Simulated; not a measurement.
**Run report: HfV2O7, band-structure calculation (part 1 of 2)**

- system: HfV2O7 (Pa-3, 40 atoms in the cell)
- method: DFT LDA, scalar-relativistic, plane waves, PAW, no spin polarisation

The structure derives from a Materials Project entry. Figures and captions count atoms from 1; the log counts them from 0 in places.

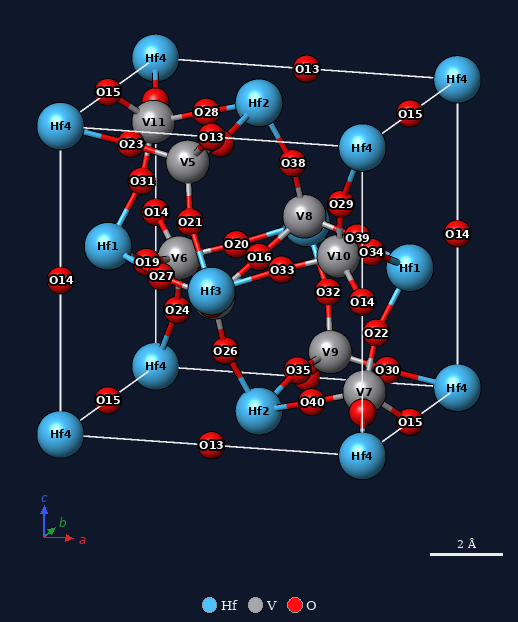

Fig. 1: The structure (ball-and-stick view of the cell of the calculation, seen slightly off an axis; atoms are numbered from 1 in the order of the input). An atom can appear more than once, as a periodic image.

Input file
```yaml
crystal:
  lattice:
    - [8.8009618894, 0.0, 0.0]
    - [0.0, 8.8009618894, 0.0]
    - [0.0, 0.0, 8.8009618894]
  atoms:
    - { symbol: Hf, position: [0.0, 0.5, 0.5] }
    - { symbol: Hf, position: [0.5, 0.5, 0.0] }
    - { symbol: Hf, position: [0.5, 0.0, 0.5] }
    - { symbol: Hf, position: [0.0, 0.0, 0.0] }
    - { symbol: V, position: [0.385464977, 0.114535023, 0.885464977] }
    - { symbol: V, position: [0.114535023, 0.885464977, 0.385464977] }
    - { symbol: V, position: [0.885464977, 0.385464977, 0.114535023] }
    - { symbol: V, position: [0.614535023, 0.614535023, 0.614535023] }
    - { symbol: V, position: [0.614535023, 0.885464977, 0.114535023] }
    - { symbol: V, position: [0.885464977, 0.114535023, 0.614535023] }
    - { symbol: V, position: [0.114535023, 0.614535023, 0.885464977] }
    - { symbol: V, position: [0.385464977, 0.385464977, 0.385464977] }
    - { symbol: O, position: [0.5, 0.0, 0.0] }
    - { symbol: O, position: [0.0, 0.0, 0.5] }
    - { symbol: O, position: [0.0, 0.5, 0.0] }
    - { symbol: O, position: [0.5, 0.5, 0.5] }
    - { symbol: O, position: [0.9365300094, 0.2035490029, 0.0913937845] }
    - { symbol: O, position: [0.4365300094, 0.2964509971, 0.9086062155] }
    - { symbol: O, position: [0.0634699906, 0.7035490029, 0.4086062155] }
    - { symbol: O, position: [0.2964509971, 0.9086062155, 0.4365300094] }
    - { symbol: O, position: [0.4086062155, 0.0634699906, 0.7035490029] }
    - { symbol: O, position: [0.9086062155, 0.4365300094, 0.2964509971] }
    - { symbol: O, position: [0.2035490029, 0.0913937845, 0.9365300094] }
    - { symbol: O, position: [0.0913937845, 0.9365300094, 0.2035490029] }
    - { symbol: O, position: [0.4365300094, 0.2035490029, 0.4086062155] }
    - { symbol: O, position: [0.4086062155, 0.4365300094, 0.2035490029] }
    - { symbol: O, position: [0.2035490029, 0.4086062155, 0.4365300094] }
    - { symbol: O, position: [0.2964509971, 0.5913937845, 0.9365300094] }
    - { symbol: O, position: [0.9086062155, 0.0634699906, 0.7964509971] }
    - { symbol: O, position: [0.7964509971, 0.9086062155, 0.0634699906] }
    - { symbol: O, position: [0.0913937845, 0.5634699906, 0.7035490029] }
    - { symbol: O, position: [0.5913937845, 0.9365300094, 0.2964509971] }
    - { symbol: O, position: [0.7035490029, 0.0913937845, 0.5634699906] }
    - { symbol: O, position: [0.9365300094, 0.2964509971, 0.5913937845] }
    - { symbol: O, position: [0.5634699906, 0.7035490029, 0.0913937845] }
    - { symbol: O, position: [0.0634699906, 0.7964509971, 0.9086062155] }
    - { symbol: O, position: [0.5634699906, 0.7964509971, 0.5913937845] }
    - { symbol: O, position: [0.5913937845, 0.5634699906, 0.7964509971] }
    - { symbol: O, position: [0.7964509971, 0.5913937845, 0.5634699906] }
    - { symbol: O, position: [0.7035490029, 0.4086062155, 0.0634699906] }
basis:
  ecutwfc: 420
kpoints:
  mp_grid: { grid: [4, 4, 4] }
  band_path:
    path:
      - [[0.0, 0.0, 0.0], [0.0, 0.5, 0.0], [0.5, 0.5, 0.0], [0.0, 0.0, 0.0], [0.5, 0.5, 0.5], [0.0, 0.5, 0.0]]
      - [[0.5, 0.5, 0.5], [0.5, 0.5, 0.0], [0.5, 0.0, 0.0]]
    npoints: 10
hamiltonian:
  xc: lda
scf:
  occupations: { method: gaussian, width: 0.02 }
  n_extra_bands: 100
output:
  forces: true
  stress: true
  eigenvalues: true
  populations: true
  dos: { projected: true, de: 0.02, nscf_kmesh: { grid: [6, 6, 6] } }
  bader: false
  write_density: true
  write_potential: true
  elf: true
  volumetric_format: npy
```

Run on 8 threads of Intel Xeon (Granite Rapids), 64 GiB of memory available, shared host.

Launch command:
```bash
dft run input.yaml --threads 8 --pin off --max-ram 22528MiB --backend cpu --events-out ev --progress --plain --runs-dir out
```

Log
```
scf.n_extra_bands = 100 over 188 filled bands (N_el = 376.0): the run solves 288 bands
Engine: dft, x86_64-unknown-linux-gnu
Pseudopotentials: kind: paw
Pseudopotential: Hf, paw, valence charge 26, recommended cutoff 420 eV (normal), Hf.paw
Pseudopotential: V, paw, valence charge 13, recommended cutoff 420 eV (normal), V.paw
Pseudopotential: O, paw, valence charge 6, recommended cutoff 420 eV (normal), O.paw
Functional definition: SPW92
  exchange = slater_x
  correlation = pw_c
Crystal: 40 atoms, lattice volume = 681.695 Å³
Basis set: ecut = 420 eV, 13301 PW (Γ)
Bands: 288, of which v1, the nominal top of the filled ones, is band 188 counted from 1 (187 counted from 0)
Symmetry: 24 space group operations
Space group: Pa-3 (ITA 205), of the structure as read, at distance tolerance 8.8e-5 Å
k-points: 11 of 64
Non-local potential: Hf, projectors of the file, l = 0: 3, l = 1: 2, l = 2: 2, l = 3: 3
Non-local potential: V, projectors of the file, l = 0: 3, l = 1: 2, l = 2: 3, l = 3: 1
Non-local potential: O, projectors of the file, l = 0: 2, l = 1: 2, l = 2: 1
PAW form: soft (Blöchl's): semilocal exchange-correlation on the pseudo side does not see the compensation charge
PAW frozen core: Hf, regenerated for the run's functional, and the local potential with it (the file was generated under x = pbe(κ = 0.804, μ = 0.2195149727645171), c = pbe(β = 0.06672455060314922))
PAW frozen core: V, regenerated for the run's functional, and the local potential with it (the file was generated under x = pbe(κ = 0.804, μ = 0.2195149727645171), c = pbe(β = 0.06672455060314922))
PAW frozen core: O, regenerated for the run's functional, and the local potential with it (the file was generated under x = pbe(κ = 0.804, μ = 0.2195149727645171), c = pbe(β = 0.06672455060314922))
PAW one-centre angular grid: Hf, 590 points (default); XC on 64 Gauss nodes
PAW one-centre angular grid: V, 590 points (default); XC on 64 Gauss nodes
PAW one-centre angular grid: O, 110 points (default); XC on 64 Gauss nodes
Initial density: superposition of atomic densities (neutral atoms: chi_scale 0, normalization atom), corrected by the library's trained network
Initial wavefunctions: pseudopotential atomic-orbital guess
Functional: x = slater, c = lda
SCF iter   1: F=—  HF=-100375.330622 eV  |F-HF|=—  |Δ(HF+E_count)|=         —  Δρ=1.85e-2  dr2=2.28e0  ethr=1.77e-3  ⟨swp⟩=6.1  Hψ=11397  notcnv=0  defer=668
preconditioner: auto → Resta (q_TF=auto, 2.471 Å⁻¹)  ε∞=3.3  [insulator: Δε(μ)=2.433 eV  Ē_g=16.253 eV  σ=0.020 eV  W_gap=1.00  n_scr=170 (ndim 8)  ℏωp=24.8 eV  f_vac=0.323  D(μ)=0.00/eV (n_scr^D=0)  ε∞_Penn≈3.3]
SCF iter   2: F=—  HF=-100375.308500 eV  |F-HF|=—  |Δ(HF+E_count)|=   2.21e-2  Δρ=1.99e-2  dr2=2.88e0  ethr=6.07e-4  ⟨swp⟩=2.0  Hψ=4548  notcnv=0  defer=1008
SCF iter   3: F=—  HF=-100374.927854 eV  |F-HF|=—  |Δ(HF+E_count)|=   3.81e-1  Δρ=3.12e-3  dr2=5.30e-2  ethr=6.07e-4  ⟨swp⟩=2.0  Hψ=3176  notcnv=0  defer=1008
SCF iter   4: F=—  HF=-100374.914226 eV  |F-HF|=—  |Δ(HF+E_count)|=   1.36e-2  Δρ=1.15e-3  dr2=5.83e-3  ethr=1.41e-5  ⟨swp⟩=2.0  Hψ=3572  notcnv=0  defer=1008
SCF iter   5: F=—  HF=-100374.913318 eV  |F-HF|=—  |Δ(HF+E_count)|=   9.08e-4  Δρ=5.00e-4  dr2=1.65e-3  ethr=1.55e-6  ⟨swp⟩=2.0  Hψ=3605  notcnv=0  defer=1008
SCF iter   6: F=—  HF=-100374.912960 eV  |F-HF|=—  |Δ(HF+E_count)|=   3.57e-4  Δρ=1.45e-4  dr2=1.25e-4  ethr=4.39e-7  ⟨swp⟩=2.0  Hψ=3697  notcnv=0  defer=1008
SCF iter   7: F=—  HF=-100374.913066 eV  |F-HF|=—  |Δ(HF+E_count)|=   1.05e-4  Δρ=1.00e-4  dr2=6.44e-5  ethr=3.32e-8  ⟨swp⟩=2.0  Hψ=4137  notcnv=0  defer=1008
SCF iter   8: F=—  HF=-100374.912537 eV  |F-HF|=—  |Δ(HF+E_count)|=   5.29e-4  Δρ=3.66e-5  dr2=1.04e-5  ethr=1.71e-8  ⟨swp⟩=2.0  Hψ=4988  notcnv=0  defer=1008
SCF iter   9: F=—  HF=-100374.912537 eV  |F-HF|=—  |Δ(HF+E_count)|=   3.44e-7  Δρ=1.10e-5  dr2=9.68e-7  ethr=2.77e-9  ⟨swp⟩=2.0  Hψ=3389  notcnv=0  defer=1008
SCF iter  10: F=—  HF=-100374.912538 eV  |F-HF|=—  |Δ(HF+E_count)|=   1.18e-6  Δρ=3.79e-6  dr2=1.37e-7  ethr=2.57e-10  ⟨swp⟩=2.0  Hψ=4075  notcnv=0  defer=1008
SCF iter  11: F=—  HF=-100374.912538 eV  |F-HF|=—  |Δ(HF+E_count)|=   1.79e-7  Δρ=7.13e-6  dr2=4.15e-7  ethr=2.66e-11  ⟨swp⟩=13.6  Hψ=20724  notcnv=0  recentre
SCF iter  12: F=-100374.912538 eV  HF=-100374.912538 eV  |F-HF|=1.40e-9  |Δ(HF+E_count)|=   5.49e-8  Δρ=9.58e-7  dr2=8.31e-9  ethr=2.66e-11  ⟨swp⟩=5.7  Hψ=14831  notcnv=0
SCF 1 converged in 12 iterations: F = -100374.912538 eV  dr2 = 8.31e-9
  greatest PAW one-centre occupation: 1.000 electrons in one spin orbital (limit 2), on the V atom at site 10 (counted from 0), in its partial waves of l = 0
```

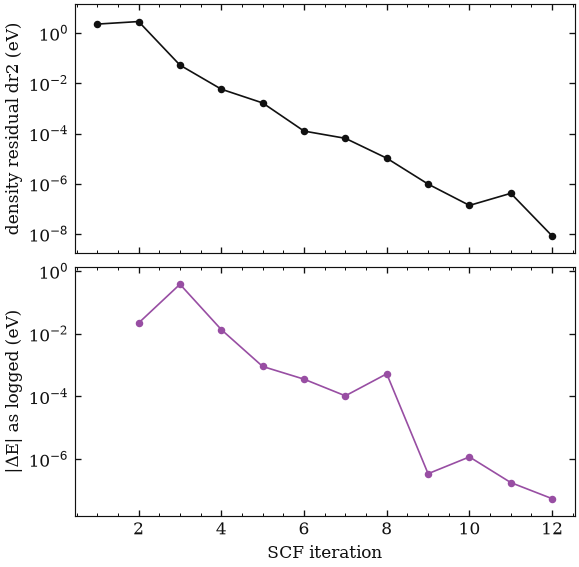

Fig. 2: Convergence of the self-consistent field: density residual dr2 and size of the energy change against the SCF iteration. The residual comes down, with one marked jump up, by a factor of about 3, at step 11.

```
NSCF: frozen V_eff on 72 k-points
NSCF: frozen V_eff on 24 k-points
SCF converged after 12 iterations
Free energy (F): -100374.912538 eV
Harris-Foulkes:  -100374.912538 eV  (|F-HF|=1.40e-9)
Internal energy: -100374.912538 eV  (E = F + TS)
E sigma→0 (E₀):  -100374.912538 eV
Fermi energy:    3.856585 eV
--- Per-component energies (eV) ---
  E_band       = -4803.312111
  E_kinetic    = 9233.929669
  E_local      = -63420.311136  (includes V_loc(G=0)·N_el)
  E_nonlocal   = -3894.555003
  E_hartree    = 27580.408543
  E_xc         = -4228.076723
  E_vxc        = -4960.802900  (∫ρ·V_xc dr)
  E_paw        = -39334.546486  (= ΣΔE_a)
  E_vpaw       = 3077.527227  (= ΣTr[D̂ρ^β])
  E_aug_tail   = 0.072552  (compensation charges beyond the density's cutoff)
  E_ewald      = -26327.145924
  E_core_change = 15.311970  (= ΣΔE_core)
  E_smearing   = -0.000000  (= −TS)
  E_closure    = 0.000000  (closes the sum)
  Σ components = -100374.912538   (vs F -100374.912538, Δ=0.00e0)
--- Forces (eV/Å), atoms counted from 1 ---
  atom   1  Hf     0.00000000    -0.00000000     0.00000000
  atom   2  Hf     0.00000000    -0.00000000    -0.00000000
  atom   3  Hf     0.00000000    -0.00000000    -0.00000000
  atom   4  Hf     0.00000000    -0.00000000    -0.00000000
  atom   5  V      0.00071053    -0.00071053     0.00071053
  atom   6  V     -0.00071053     0.00071053     0.00071053
  atom   7  V      0.00071053     0.00071053    -0.00071053
  atom   8  V     -0.00071053    -0.00071053    -0.00071053
  atom   9  V     -0.00071053     0.00071053    -0.00071053
  atom  10  V      0.00071053    -0.00071053    -0.00071053
  atom  11  V     -0.00071053    -0.00071053     0.00071053
  atom  12  V      0.00071053     0.00071053     0.00071053
  atom  13  O      0.00000000    -0.00000000    -0.00000000
  atom  14  O      0.00000000    -0.00000000     0.00000000
  atom  15  O      0.00000000    -0.00000000     0.00000000
  atom  16  O      0.00000000    -0.00000000    -0.00000000
  atom  17  O     -0.00071262     0.00049705     0.00026794
  atom  18  O     -0.00071262    -0.00049705    -0.00026794
  atom  19  O      0.00071262     0.00049705    -0.00026794
  atom  20  O     -0.00049705    -0.00026794    -0.00071262
  atom  21  O     -0.00026794     0.00071262     0.00049705
  atom  22  O     -0.00026794    -0.00071262    -0.00049705
  atom  23  O      0.00049705     0.00026794    -0.00071262
  atom  24  O      0.00026794    -0.00071262     0.00049705
  atom  25  O     -0.00071262     0.00049705    -0.00026794
  atom  26  O     -0.00026794    -0.00071262     0.00049705
  atom  27  O      0.00049705    -0.00026794    -0.00071262
  atom  28  O     -0.00049705     0.00026794    -0.00071262
  atom  29  O     -0.00026794     0.00071262    -0.00049705
  atom  30  O     -0.00049705    -0.00026794     0.00071262
  atom  31  O      0.00026794     0.00071262     0.00049705
  atom  32  O      0.00026794    -0.00071262    -0.00049705
  atom  33  O      0.00049705     0.00026794     0.00071262
  atom  34  O     -0.00071262    -0.00049705     0.00026794
  atom  35  O      0.00071262     0.00049705     0.00026794
  atom  36  O      0.00071262    -0.00049705    -0.00026794
  atom  37  O      0.00071262    -0.00049705     0.00026794
  atom  38  O      0.00026794     0.00071262    -0.00049705
  atom  39  O     -0.00049705     0.00026794     0.00071262
  atom  40  O      0.00049705    -0.00026794     0.00071262
  max |Σ_I F_I| component: 7.05e-18 eV/Å
--- Stress (GPa, compression-positive) ---
       -0.014980      -0.000000       0.000000
       -0.000000      -0.014980       0.000000
        0.000000       0.000000      -0.014980
  P = ⅓ Tr σ = -0.0150 GPa (-0.150 kbar)
--- Band table (eV; the first three rows and the last of 11) ---
  k-point 0: bands = ["-60.4444", "-60.4444", "-60.4444", "-60.4444", "-60.4435", "-60.4435", "-60.4435", "-60.4435", "-57.1664", "-57.1664", ... 78 levels left out ..., "-7.0531", "-7.0531", "-7.0531", "-7.0529", "-7.0529", "-7.0529", "-7.0529", "-7.0529", "-7.0508", "-7.0506", "-7.0506", "-7.0506", "-7.0503", "-7.0499", "-7.0499", "-7.0499", "-1.6810", "-1.6810", "-1.6810", "-1.6421", "-1.6421", "-1.6421", "-1.6306", "-1.5715", "-1.5715", "-1.5715", "-1.5239", "-1.5239", "-1.3358",
      "-1.3240", "-1.3240", "-1.3240", "-0.8354", "-0.8354", "-0.8354", "-0.8206", "-0.8206", "-0.7070", "-0.7070", "-0.7070", "-0.6975", "-0.6975", "-0.6975", "-0.5085", "-0.5085", "-0.5085", "-0.2940", "-0.2940", "-0.2921", "-0.2921", "-0.2921", "-0.1215", "-0.1215", "-0.1215", "0.2338", "0.2338", "0.2380", "0.2531", "0.2531", "0.2531", "0.4134", "0.4134", "0.4134", "0.4811", "0.5693", "0.5693", "0.7545", "0.7545", "0.7545",
      "0.8571", "0.8571", "0.8571", "0.9351", "1.1530", "1.1530", "1.1530", "1.1712", "1.1712", "1.2401", "1.2401", "1.2401", "1.4018", "2.0402", "2.0402", "2.0402", "2.0818", "2.0818", "2.0818", "2.1358", "2.1358", "2.1358", "2.2107", "2.2107", "2.2167", "2.2598", "2.2598", "2.2598", "2.4880", "2.4880", "2.4880", "5.1907", "5.1907", "5.1907", "5.7037", "5.7037", "5.7037", "5.8795", "5.8795", "6.3701",
      "6.3701", "6.3701", "6.7040", "6.7040", "6.7391", "6.7391", "6.7391", "6.8744", "6.8744", "6.8744", "6.9483", "6.9483", "6.9483", "6.9655", "7.5480", "7.5480", "7.5830", "7.5830", "7.5830", "8.3103", "8.4673", "8.4673", "8.4673", "8.5304", "8.5304", "8.5845", "8.5845", "8.5845", "8.6569", "8.6569", "8.6569", "8.7151", "9.3758", "9.3758", "9.3758", "9.4122", "9.4122", "9.4344", "9.8482", "9.8482",
      "9.8482", "10.0515", "10.0515", "10.0515", "10.7314", "10.7314", "10.7314", "10.8829", "10.8829", "10.8829", "11.9119", "11.9119", "11.9119", "12.3346", "12.6347", "12.6347", "12.6347", "12.6989", "12.6989", "13.5481", "13.5481", "13.5481", "13.7823", "13.7823", "13.7823", "14.3996", "14.3996", "14.5585", "14.5585", "14.5585", "14.6019", "14.6019", "14.6019", "14.6110", "14.9470", "14.9470", "14.9470", "15.0066", "15.0066", "15.8396",
      "15.8396", "15.8396", "16.0144", "16.3027", "16.3027", "16.3027", "16.9189", "16.9189", "17.0001", "17.0087", "17.2247"]
```

The LDA single point behind this (40 atoms in its input) took 84 s of wall time on 8 threads of Intel Xeon 6975P-C (Granite Rapids). The machine was shared, so the time is rough. The program was a development build.
